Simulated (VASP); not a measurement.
# Bands of TlBiS₂ along high-symmetry lines, by element

TlBiS₂ (space group R3̄m, No. 166), with a = 4.058 Å and c = 21.217 Å. Computed with LDA in VASP (a plane-wave cutoff of 350 eV and 6 × 6 × 6 k-points). The size of the dots shows how much of each state lies on each element, as shares of the weight projected on atoms.

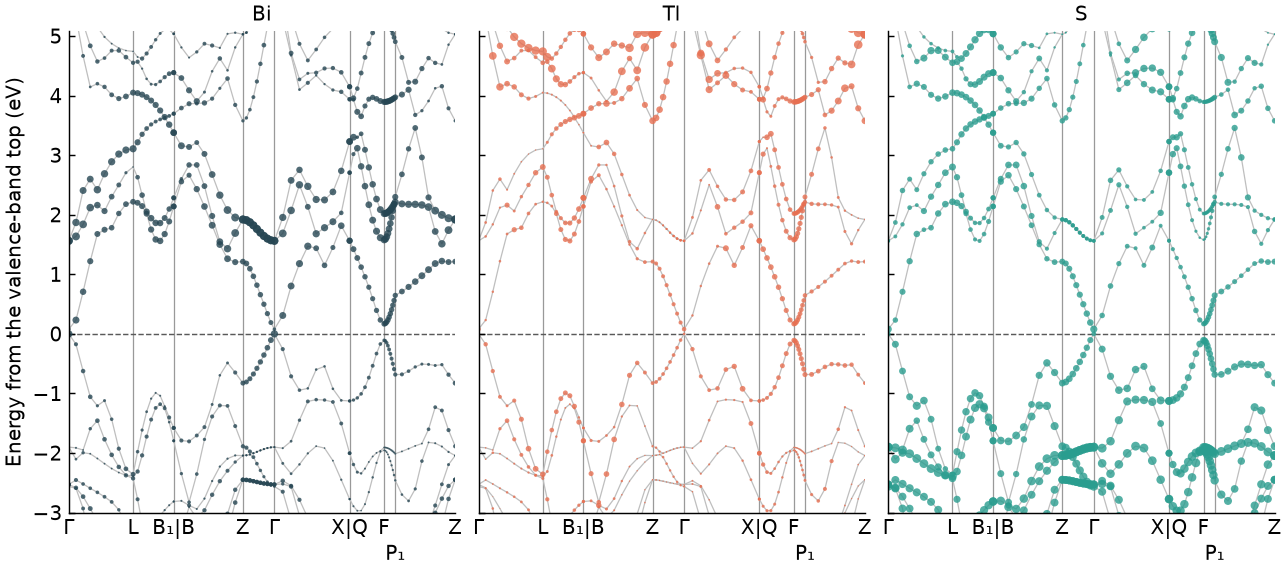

At the valence-band top, at Γ, 64 % of the weight lies on Bi, 28 % on S and 8 % on Tl. At the conduction-band bottom, at Γ, 61 % of the weight lies on S, 24 % on Tl and 15 % on Bi. Both band edges lie at Γ on this path. The smallest gap on the path, 0.08 eV, is a vertical one to within 0.01 eV. The run leaves out spin–orbit coupling, which for Bi and Tl splits and shifts bands noticeably.

Measured cost: 65 s on 8 MPI ranks of Intel Xeon Platinum 8259CL at 2.50GHz (Skylake/Cascade Lake), shared host (VASP, SCF and bands, LDA, TlBiS2, 4 atoms, k-mesh 6×6×6, cutoff 350 eV).
